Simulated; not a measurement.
**Geometry relaxation of Cl**

System: Cl (4 atoms in the cell).
Method: DFT PBE+D3(BJ), scalar-relativistic, plane waves, PAW, no spin polarisation.

The structure derives from an entry of the Crystallography Open Database.

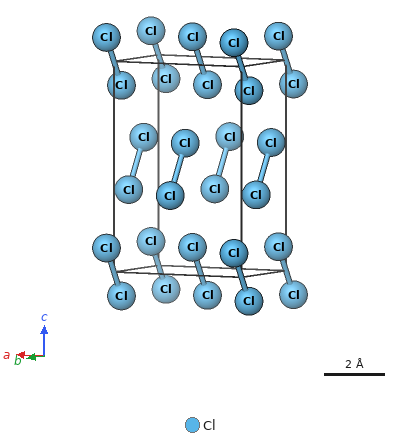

Figure 1. The starting structure (ball-and-stick view of the cell 2 times as large as that of the calculation, set on its symmetry axes, seen at an oblique angle).

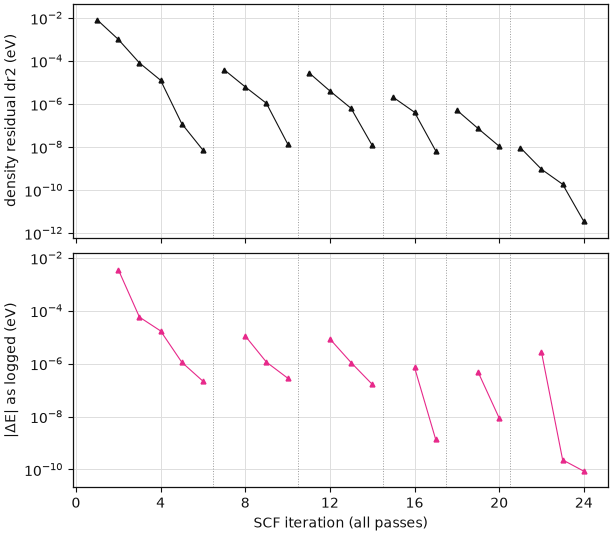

Figure 2. Convergence of the self-consistent field: density residual dr2 and size of the energy change against the SCF iteration. The dotted lines part the SCF passes of the relaxation: geometry steps, rejected trials and re-solves on a re-selected basis. The 6 passes take 3 to 6 iterations each, 24 in all.

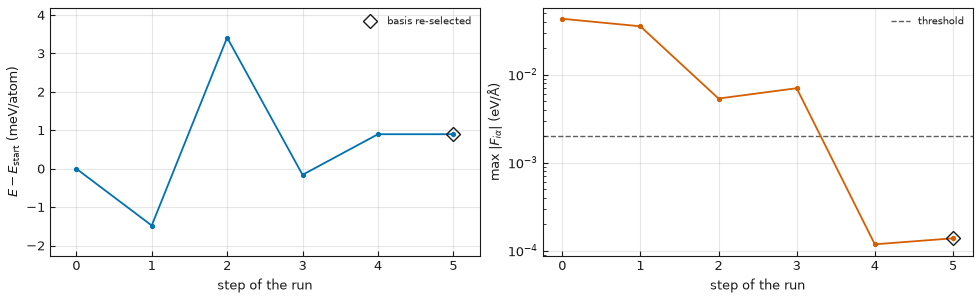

Figure 3. Progress of the relaxation, step by step (the first geometry is step 0 here and step 1 in the log). No atom moves by more than 0.005 Å relative to the cell. After 4 geometry steps the energy has risen by 0.9 meV per atom. With the target pressure of 42 GPa, the enthalpy E + pV changes by −0.1 meV per atom. Largest force component: 0.043 eV/Å at the start, 0.00014 eV/Å at the end. Pressure: 42.11 GPa at the start and 42.00 GPa at the end. A last SCF at the same geometry on a re-selected plane-wave basis shifts the energy by next to nothing (0.0 meV per atom).

The input and output of the run follow.

**Input file**
```yaml
crystal:
  lattice:
    - [2.4387218217, -1.6109362138, 0.0]
    - [2.4387218217, 1.6109362138, 0.0]
    - [0.0, 0.0, 7.1446552519]
  atoms:
    - { symbol: Cl, position: [0.8316381506, 0.1683618494, 0.1190571049] }
    - { symbol: Cl, position: [0.6683618494, 0.3316381506, 0.6190571049] }
    - { symbol: Cl, position: [0.1683618494, 0.8316381506, 0.8809428951] }
    - { symbol: Cl, position: [0.3316381506, 0.6683618494, 0.3809428951] }
basis:
  ecutwfc: 420
kpoints:
  mp_grid: { grid: [10, 10, 4] }
hamiltonian:
  xc: pbe
  dispersion: d3bj
scf:
  occupations: { method: fixed }
output:
  forces: true
  stress: true
  eigenvalues: true
relax:
  adjacent_minimum: "off"
  f_tol: 0.002
  max_steps: 60
  cell: { stress_tol: 0.021, p_target: 42.0 }
```

Run as:
```bash
dft run input.yaml --threads 4 --pin off --max-ram 10240MiB --backend cpu --events-out ev --progress --plain --runs-dir out
```

**Output**
```
Engine: dft, aarch64-unknown-linux-gnu
Pseudopotentials: kind: paw
Pseudopotential: Cl, paw, valence charge 7, recommended cutoff 420 eV (normal), Cl.paw
Functional definition: PBE
  parameter kappa = 0.804
  parameter beta = 0.06672455060314922
  exchange = pbe_x(kappa = kappa, mu = beta*pi^2/3)
  correlation = pbe_c(beta = beta)
Crystal: 4 atoms, lattice volume = 56.137 Å³
Basis set: ecut = 420 eV, 1079 PW (Γ), exchange–correlation on 40×40×96 points (8 copies of the dense FFT grid, shifted against one another)
Bands: 18, of which v1, the nominal top of the filled ones, is band 14 counted from 1 (13 counted from 0)
Symmetry: 8 space group operations
Space group: Cmce (ITA 64), of the structure as read, at distance tolerance 3.8e-5 Å
k-points: 93 of 400
Non-local potential: Cl, projectors of the file, l = 0: 2, l = 1: 2, l = 2: 2
PAW form: soft (Blöchl's): semilocal exchange-correlation on the pseudo side does not see the compensation charge
PAW one-centre angular grid: Cl, 110 points (default); XC on 64 Gauss nodes
Initial density: superposition of atomic densities (neutral atoms: chi_scale 0, normalization atom), corrected by the library's trained network
Initial wavefunctions: pseudopotential atomic-orbital guess
Functional: x = pbe(κ = 0.804, μ = 0.2195149727645171), c = pbe(β = 0.06672455060314922)
SCF iter   1: F=—  HF=-4315.273700 eV  |F-HF|=—  |Δ(HF+E_count)|=         —  Δρ=4.80e-3  dr2=8.22e-3  ethr=1.77e-3  ⟨swp⟩=4.8  Hψ=7720  notcnv=0  defer=186
preconditioner: auto → none  [insulator: Δε(μ)=1.358 eV  Ē_g=12.628 eV  n_scr=8 (ndim 8)  ℏωp=26.2 eV  f_vac=0.001  ε∞_Penn≈5.3]
SCF iter   2: F=—  HF=-4315.270104 eV  |F-HF|=—  |Δ(HF+E_count)|=   3.60e-3  Δρ=2.04e-3  dr2=1.01e-3  ethr=2.94e-5  ⟨swp⟩=2.2  Hψ=3872  notcnv=0  defer=186
SCF iter   3: F=—  HF=-4315.270047 eV  |F-HF|=—  |Δ(HF+E_count)|=   5.74e-5  Δρ=5.02e-4  dr2=8.12e-5  ethr=3.62e-6  ⟨swp⟩=2.5  Hψ=2931  notcnv=0  defer=186
SCF iter   4: F=—  HF=-4315.270064 eV  |F-HF|=—  |Δ(HF+E_count)|=   1.72e-5  Δρ=1.59e-4  dr2=1.27e-5  ethr=2.90e-7  ⟨swp⟩=2.0  Hψ=2622  notcnv=0  defer=78
SCF iter   5: F=—  HF=-4315.270065 eV  |F-HF|=—  |Δ(HF+E_count)|=   1.13e-6  Δρ=2.51e-5  dr2=1.22e-7  ethr=4.54e-8  ⟨swp⟩=2.0  Hψ=2596  notcnv=0  defer=79
SCF iter   6: F=-4315.270065 eV  HF=-4315.270065 eV  |F-HF|=1.09e-8  |Δ(HF+E_count)|=   2.17e-7  Δρ=6.10e-6  dr2=7.24e-9  ethr=3.57e-10  ⟨swp⟩=6.6  Hψ=8277  notcnv=0
SCF 1 converged in 6 iterations: F = -4315.270065 eV  dr2 = 7.24e-9
  greatest PAW one-centre occupation: 0.928 electrons in one spin orbital (limit 2), on the Cl atom at site 3 (counted from 0), in its partial waves of l = 0
relax step   1: F+E_penalty+E_count = -4315.27006519 eV  Δ(F+E_penalty+E_count) = +0.000e0 eV  max|allowed force component| = 4.296e-2 eV/Å  Δτ_max = 0.0000 Å  P = +42.110 GPa  Ω = 56.137 Å³  (6 SCF iters, dr2 threshold 1.00e-7 eV, accepted)
Crystal: 4 atoms, lattice volume = 56.159 Å³
Initial density: handed on by an earlier stage of this run
Initial wavefunctions: those handed on with the density
iter 1 solved again at ethr=1.43e-7 eV; its pass at ethr=3.10e-3 eV (dr2=4.00e-5 eV) is discarded
SCF iter   1: F=—  HF=-4315.275991 eV  |F-HF|=—  |Δ(HF+E_count)|=         —  Δρ=4.44e-4  dr2=3.94e-5  ethr=1.43e-7  ⟨swp⟩=2.6  Hψ=8580  notcnv=0  defer=186
preconditioner: auto → none  [insulator: Δε(μ)=1.356 eV  Ē_g=12.622 eV  n_scr=8 (ndim 8)  ℏωp=26.2 eV  f_vac=0.001  ε∞_Penn≈5.3]
SCF iter   2: F=—  HF=-4315.275980 eV  |F-HF|=—  |Δ(HF+E_count)|=   1.11e-5  Δρ=1.87e-4  dr2=6.26e-6  ethr=1.41e-7  ⟨swp⟩=2.6  Hψ=2625  notcnv=0  defer=186
SCF iter   3: F=—  HF=-4315.275979 eV  |F-HF|=—  |Δ(HF+E_count)|=   1.14e-6  Δρ=5.50e-5  dr2=1.08e-6  ethr=2.23e-8  ⟨swp⟩=2.6  Hψ=3022  notcnv=0  defer=186
SCF iter   4: F=-4315.275978 eV  HF=-4315.275978 eV  |F-HF|=1.64e-9  |Δ(HF+E_count)|=   2.85e-7  Δρ=9.24e-6  dr2=1.42e-8  ethr=4.12e-10  ⟨swp⟩=6.0  Hψ=9481  notcnv=0
SCF 2 converged in 4 iterations: F = -4315.275978 eV  dr2 = 1.42e-8
relax step   2: F+E_penalty+E_count = -4315.27597842 eV  Δ(F+E_penalty+E_count) = -5.913e-3 eV  max|allowed force component| = 3.530e-2 eV/Å  Δτ_max = 0.0025 Å  P = +41.967 GPa  Ω = 56.159 Å³  energy of the carried Pulay correction = -6.211e-7 eV  (4 SCF iters, dr2 threshold 1.15e-7 eV, accepted)
Crystal: 4 atoms, lattice volume = 56.084 Å³
iter 1 solved again at ethr=1.06e-7 eV; its pass at ethr=3.10e-3 eV (dr2=2.96e-5 eV) is discarded
SCF iter   1: F=—  HF=-4315.256424 eV  |F-HF|=—  |Δ(HF+E_count)|=         —  Δρ=3.78e-4  dr2=2.90e-5  ethr=1.06e-7  ⟨swp⟩=2.4  Hψ=8415  notcnv=0  defer=186
preconditioner: auto → none  [insulator: Δε(μ)=1.335 eV  Ē_g=12.616 eV  n_scr=8 (ndim 8)  ℏωp=26.2 eV  f_vac=0.001  ε∞_Penn≈5.3]
SCF iter   2: F=—  HF=-4315.256416 eV  |F-HF|=—  |Δ(HF+E_count)|=   8.61e-6  Δρ=1.50e-4  dr2=4.05e-6  ethr=1.03e-7  ⟨swp⟩=2.3  Hψ=2516  notcnv=0  defer=186
SCF iter   3: F=—  HF=-4315.256414 eV  |F-HF|=—  |Δ(HF+E_count)|=   1.10e-6  Δρ=4.74e-5  dr2=6.32e-7  ethr=1.45e-8  ⟨swp⟩=2.5  Hψ=2946  notcnv=0  defer=186
SCF iter   4: F=-4315.256414 eV  HF=-4315.256414 eV  |F-HF|=2.58e-9  |Δ(HF+E_count)|=   1.65e-7  Δρ=8.49e-6  dr2=1.19e-8  ethr=2.78e-10  ⟨swp⟩=5.7  Hψ=9403  notcnv=0
SCF 3 converged in 4 iterations: F = -4315.256414 eV  dr2 = 1.19e-8
relax step   3: F+E_penalty+E_count = -4315.25641430 eV  Δ(F+E_penalty+E_count) = +1.956e-2 eV  max|allowed force component| = 5.336e-3 eV/Å  Δτ_max = 0.0019 Å  P = +42.090 GPa  Ω = 56.084 Å³  energy of the carried Pulay correction = +1.546e-6 eV  (4 SCF iters, dr2 threshold 7.79e-8 eV, accepted)
Crystal: 4 atoms, lattice volume = 56.138 Å³
iter 1 solved again at ethr=6.35e-9 eV; its pass at ethr=3.10e-3 eV (dr2=1.78e-6 eV) is discarded
SCF iter   1: F=—  HF=-4315.270699 eV  |F-HF|=—  |Δ(HF+E_count)|=         —  Δρ=1.00e-4  dr2=2.03e-6  ethr=6.35e-9  ⟨swp⟩=3.2  Hψ=9038  notcnv=0  defer=2
preconditioner: auto → none  [insulator: Δε(μ)=1.340 eV  Ē_g=12.615 eV  n_scr=8 (ndim 8)  ℏωp=26.2 eV  f_vac=0.001  ε∞_Penn≈5.3]
SCF iter   2: F=—  HF=-4315.270700 eV  |F-HF|=—  |Δ(HF+E_count)|=   7.19e-7  Δρ=4.69e-5  dr2=4.14e-7  ethr=6.35e-9  ⟨swp⟩=1.0  Hψ=1686  notcnv=0  defer=2
SCF iter   3: F=-4315.270700 eV  HF=-4315.270700 eV  |F-HF|=3.51e-9  |Δ(HF+E_count)|=   1.36e-9  Δρ=3.60e-6  dr2=6.67e-9  ethr=3.34e-10  ⟨swp⟩=6.0  Hψ=8328  notcnv=0
SCF 4 converged in 3 iterations: F = -4315.270700 eV  dr2 = 6.67e-9
  greatest PAW one-centre occupation: 0.928 electrons in one spin orbital (limit 2), on the Cl atom at site 2 (counted from 0), in its partial waves of l = 0
relax step   4: F+E_penalty+E_count = -4315.27069983 eV  Δ(F+E_penalty+E_count) = -1.429e-2 eV  max|allowed force component| = 6.989e-3 eV/Å  Δτ_max = 0.0005 Å  P = +41.943 GPa  Ω = 56.138 Å³  energy of the carried Pulay correction = -2.715e-8 eV  (3 SCF iters, dr2 threshold 9.34e-8 eV, accepted)
Crystal: 4 atoms, lattice volume = 56.122 Å³
iter 1 solved again at ethr=1.70e-9 eV; its pass at ethr=3.10e-3 eV (dr2=4.76e-7 eV) is discarded
SCF iter   1: F=—  HF=-4315.266475 eV  |F-HF|=—  |Δ(HF+E_count)|=         —  Δρ=4.87e-5  dr2=5.18e-7  ethr=1.70e-9  ⟨swp⟩=3.0  Hψ=9038  notcnv=0
preconditioner: auto → none  [insulator: Δε(μ)=1.342 eV  Ē_g=12.616 eV  n_scr=8 (ndim 8)  ℏωp=26.2 eV  f_vac=0.001  ε∞_Penn≈5.3]
SCF iter   2: F=—  HF=-4315.266475 eV  |F-HF|=—  |Δ(HF+E_count)|=   4.88e-7  Δρ=1.94e-5  dr2=7.33e-8  ethr=1.70e-9  ⟨swp⟩=2.4  Hψ=2621  notcnv=0
SCF iter   3: F=-4315.266475 eV  HF=-4315.266475 eV  |F-HF|=5.75e-9  |Δ(HF+E_count)|=   8.73e-9  Δρ=5.95e-6  dr2=1.09e-8  ethr=5.28e-11  ⟨swp⟩=5.9  Hψ=8088  notcnv=0
SCF 5 converged in 3 iterations: F = -4315.266475 eV  dr2 = 1.09e-8
relax step   5: F+E_penalty+E_count = -4315.26647532 eV  Δ(F+E_penalty+E_count) = +4.225e-3 eV  max|allowed force component| = 1.179e-4 eV/Å  Δτ_max = 0.0002 Å  P = +41.998 GPa  Ω = 56.122 Å³  energy of the carried Pulay correction = +4.393e-7 eV  (3 SCF iters, dr2 threshold 1.48e-8 eV, accepted)
Initial wavefunctions: pseudopotential atomic-orbital guess (no wavefunctions were taken with the density)
iter 1 solved again at ethr=1.96e-7 eV; its pass at ethr=3.10e-3 eV (dr2=5.49e-5 eV) is discarded
SCF iter   1: F=—  HF=-4315.266478 eV  |F-HF|=—  |Δ(HF+E_count)|=         —  Δρ=5.93e-6  dr2=9.37e-9  ethr=1.96e-7  ⟨swp⟩=3.0  Hψ=12436  notcnv=0  defer=186
eigensolver tolerance schedule: the retry pair's looser diagonalisation over-reported the residual by 5862.57 of it (diagonalisation noise at 0.59 of the residual, at the tolerance the schedule requests for it); recorded, not acted on — ethr = c·dr2/N_el stays at c = 1.0e-1
preconditioner: auto → none  [insulator: Δε(μ)=1.341 eV  Ē_g=12.616 eV  n_scr=8 (ndim 8)  ℏωp=26.2 eV  f_vac=0.001  ε∞_Penn≈5.3]
SCF iter   2: F=—  HF=-4315.266475 eV  |F-HF|=—  |Δ(HF+E_count)|=   2.70e-6  Δρ=2.28e-6  dr2=9.28e-10  ethr=3.35e-11  ⟨swp⟩=2.5  Hψ=3101  notcnv=0  defer=182
SCF iter   3: F=—  HF=-4315.266475 eV  |F-HF|=—  |Δ(HF+E_count)|=  2.29e-10  Δρ=1.08e-6  dr2=1.86e-10  ethr=3.32e-12  ⟨swp⟩=2.0  Hψ=2597  notcnv=0  defer=182
SCF iter   4: F=-4315.266475 eV  HF=-4315.266475 eV  |F-HF|=2.73e-12  |Δ(HF+E_count)|=  8.55e-11  Δρ=8.59e-8  dr2=3.50e-12  ethr=1.00e-12  ⟨swp⟩=7.0  Hψ=10459  notcnv=0
SCF 6 converged in 4 iterations: F = -4315.266475 eV  dr2 = 3.50e-12
relax step   6: F+E_penalty+E_count = -4315.26647533 eV  Δ(F+E_penalty+E_count) = -1.171e-8 eV  max|allowed force component| = 1.377e-4 eV/Å  Δτ_max = 0.0000 Å  P = +41.997 GPa  Ω = 56.122 Å³  stress off target by 1.15e-2 GPa  SCF on the basis re-selected at this cell (its energy is not comparable with the rows above)  (4 SCF iters)
basis re-selected at this cell: Δ(F+E_penalty+E_count) = -1.171e-8 eV, ΔP = -0.000 GPa vs the last step (what re-selecting the basis moved, of the pressure what is left beyond the Pulay correction that the steps carried, after the strain that the cell walked since its last selection, with what the two solves' SCF thresholds leave and, on support functions, any second-order correction that the steps lacked; it is no measure of the basis error at this ecutwfc). This SCF's stress stands 1.15e-2 GPa from its target on what of the cell is left free (relax.cell.stress_tol is 2.10e-2 GPa) and its largest allowed force component is 1.38e-4 eV/Å (relax.f_tol is 2.00e-3 eV/Å): within both
SCF converged after 4 iterations
Free energy (F): -4315.266475 eV
Harris-Foulkes:  -4315.266475 eV  (|F-HF|=2.73e-12)
Internal energy: -4315.266475 eV  (E = F + TS)
E sigma→0 (E₀):  -4315.266475 eV
Fermi energy:    10.011948 eV
--- Per-component energies (eV) ---
  E_band       = 71.329737
  E_kinetic    = 663.819906
  E_local      = -502.367296  (includes V_loc(G=0)·N_el)
  E_nonlocal   = 116.893400
  E_hartree    = 138.035593
  E_xc         = -435.365619
  E_vxc        = -497.705198  (∫ρ·V_xc dr)
  E_paw        = -2635.404858  (= ΣΔE_a)
  E_vpaw       = 14.617360  (= ΣTr[D̂ρ^β])
  E_aug_tail   = 0.000371  (compensation charges beyond the density's cutoff)
  E_ewald      = -1659.545713
  E_disp       = -1.332260  (pairwise vdW)
  E_smearing   = -0.000000  (= −TS)
  E_closure    = 0.000000  (closes the sum)
  Σ components = -4315.266475   (vs F -4315.266475, Δ=0.00e0)
--- Forces (eV/Å), atoms counted from 1 ---
  atom   1  Cl    -0.00000000    -0.00009892     0.00013770
  atom   2  Cl     0.00000000     0.00009892     0.00013770
  atom   3  Cl     0.00000000     0.00009892    -0.00013770
  atom   4  Cl    -0.00000000    -0.00009892    -0.00013770
  max |Σ_I F_I| component: 2.78e-17 eV/Å
--- Stress (GPa, compression-positive) ---
       42.001262       0.000000       0.000000
        0.000000      41.988451       0.000000
        0.000000       0.000000      42.002745
  P = ⅓ Tr σ = 41.9975 GPa (419.975 kbar)
--- Band table (eV; the first three rows and the last of 93) ---
  k-point 0: bands = ["-10.1095", "-8.4847", "-6.7708", "-2.5446", "1.3682", "5.5616", "7.3721", "7.8468", "8.0460", "8.4081", "8.7262", "8.8892", "9.9722", "10.0043", "12.2290", "13.4717", "15.7833", "17.5650"]
  k-point 1: bands = ["-9.9684", "-8.9356", "-6.0739", "-3.3289", "2.2237", "5.1047", "7.2684", "7.2892", "8.5191", "8.6363", "8.7489", "8.8641", "9.9779", "10.0008", "12.1848", "13.1608", "16.2167", "18.0295"]
  k-point 2: bands = ["-9.5565", "-9.5565", "-4.7476", "-4.7476", "3.7896", "3.7896", "7.1540", "7.1540", "8.7345", "8.7345", "8.8053", "8.8053", "9.9904", "9.9904", "12.5231", "12.5231", "17.3755", "17.3755"]
  k-point 92: bands = ["-7.6218", "-7.6218", "-3.3368", "-3.3368", "2.1481", "2.1481", "3.5868", "3.5868", "6.3315", "6.3315", "6.5950", "6.5950", "7.4300", "7.4300", "11.4345", "11.4345", "16.8252", "16.8252"]
--- Relaxed structure (5 steps of the walk, 5 accepted, 1 SCFs on fresh bases) ---
  F+E_penalty+E_count = -4315.26647533 eV   max|allowed force component| = 1.377e-4 eV/Å   (the final SCF, on the basis selected at the relaxed cell)
  cell:  # Å, volume = 56.1221 Å³
    - [2.441252068480995, -1.6090876965489118, 0.0]
    - [2.441252068480995, 1.6090876965489118, 0.0]
    - [0.0, 0.0, 7.143514046493828]
  atoms:
    - { symbol: Cl, position: [0.8305126501283774, 0.16948734987162262, 0.11924363029531876] }
    - { symbol: Cl, position: [0.6694873498716226, 0.3305126501283774, 0.6192436302953189] }
    - { symbol: Cl, position: [0.16948734987162262, 0.8305126501283774, 0.8807563697046814] }
    - { symbol: Cl, position: [0.3305126501283774, 0.6694873498716226, 0.3807563697046813] }
```

**Trajectory as extended XYZ (Å, eV, eV/Å), 6 frames, from step=1 to step=6**
```
4
Lattice="2.4387 -1.6109 0.0000 2.4387 1.6109 0.0000 0.0000 0.0000 7.1447" Properties=species:S:1:pos:R:3:forces:R:3 step=1 energy=-4315.27006 pressure_GPa=42.11
Cl    2.4387   -1.0685    0.8506    0.0000   0.0369   0.0430
Cl    2.4387   -0.5424    4.4230    0.0000  -0.0369   0.0430
Cl    2.4387    1.0685    6.2940    0.0000  -0.0369  -0.0430
Cl    2.4387    0.5424    2.7217    0.0000   0.0369  -0.0430
4
Lattice="2.4412 -1.6102 0.0000 2.4412 1.6102 0.0000 0.0000 0.0000 7.1436" Properties=species:S:1:pos:R:3:forces:R:3 step=2 energy=-4315.27598 pressure_GPa=41.97
Cl    2.4412   -1.0655    0.8507    0.0000   0.0126   0.0353
Cl    2.4412   -0.5447    4.4225    0.0000  -0.0126   0.0353
Cl    2.4412    1.0655    6.2929    0.0000  -0.0126  -0.0353
Cl    2.4412    0.5447    2.7211    0.0000   0.0126  -0.0353
4
Lattice="2.4398 -1.6090 0.0000 2.4398 1.6090 0.0000 0.0000 0.0000 7.1431" Properties=species:S:1:pos:R:3:forces:R:3 step=3 energy=-4315.25641 pressure_GPa=42.09
Cl    2.4398   -1.0631    0.8517    0.0000  -0.0053   0.0012
Cl    2.4398   -0.5459    4.4233    0.0000   0.0053   0.0012
Cl    2.4398    1.0631    6.2914    0.0000   0.0053  -0.0012
Cl    2.4398    0.5459    2.7198    0.0000  -0.0053  -0.0012
4
Lattice="2.4418 -1.6092 0.0000 2.4418 1.6092 0.0000 0.0000 0.0000 7.1433" Properties=species:S:1:pos:R:3:forces:R:3 step=4 energy=-4315.27070 pressure_GPa=41.94
Cl    2.4418   -1.0638    0.8520    0.0000  -0.0002  -0.0070
Cl    2.4418   -0.5455    4.4236    0.0000   0.0002  -0.0070
Cl    2.4418    1.0638    6.2912    0.0000   0.0002   0.0070
Cl    2.4418    0.5455    2.7196    0.0000  -0.0002   0.0070
4
Lattice="2.4413 -1.6091 0.0000 2.4413 1.6091 0.0000 0.0000 0.0000 7.1435" Properties=species:S:1:pos:R:3:forces:R:3 step=5 energy=-4315.26648 pressure_GPa=42.00
Cl    2.4413   -1.0636    0.8518    0.0000  -0.0001   0.0001
Cl    2.4413   -0.5454    4.4236    0.0000   0.0001   0.0001
Cl    2.4413    1.0636    6.2917    0.0000   0.0001  -0.0001
Cl    2.4413    0.5454    2.7199    0.0000  -0.0001  -0.0001
4
Lattice="2.4413 -1.6091 0.0000 2.4413 1.6091 0.0000 0.0000 0.0000 7.1435" Properties=species:S:1:pos:R:3:forces:R:3 step=6 energy=-4315.26648 pressure_GPa=42.00
Cl    2.4413   -1.0636    0.8518    0.0000  -0.0001   0.0001
Cl    2.4413   -0.5454    4.4236    0.0000   0.0001   0.0001
Cl    2.4413    1.0636    6.2917    0.0000   0.0001  -0.0001
Cl    2.4413    0.5454    2.7199    0.0000  -0.0001  -0.0001
```

**Key numbers**

```tsv
quantity	value
outcome	converged
space group (tolerance 0.01 Å)	Cmce (64)
electrons treated	28
free energy	−4315.2665 eV
Fermi energy	10.012 eV
gap on the k-point mesh	1.34 eV
pressure	42.00 GPa
final volume	56.12 Å³
largest force (length of the vector) at the end	under 0.001 eV/Å
final cell	a = 2.924 Å, b = 2.924 Å, c = 7.144 Å, α = 90.00°, β = 90.00°, γ = 66.78°
hardware	4 threads of Arm Neoverse V1, 24 GiB of memory available, shared host
wall time	7.8 s (CPU time 29 s)
peak memory	0.39 GiB
```

**Remarks**

The cell was relaxed to the target pressure of the input; what is minimised is then the enthalpy E + pV.
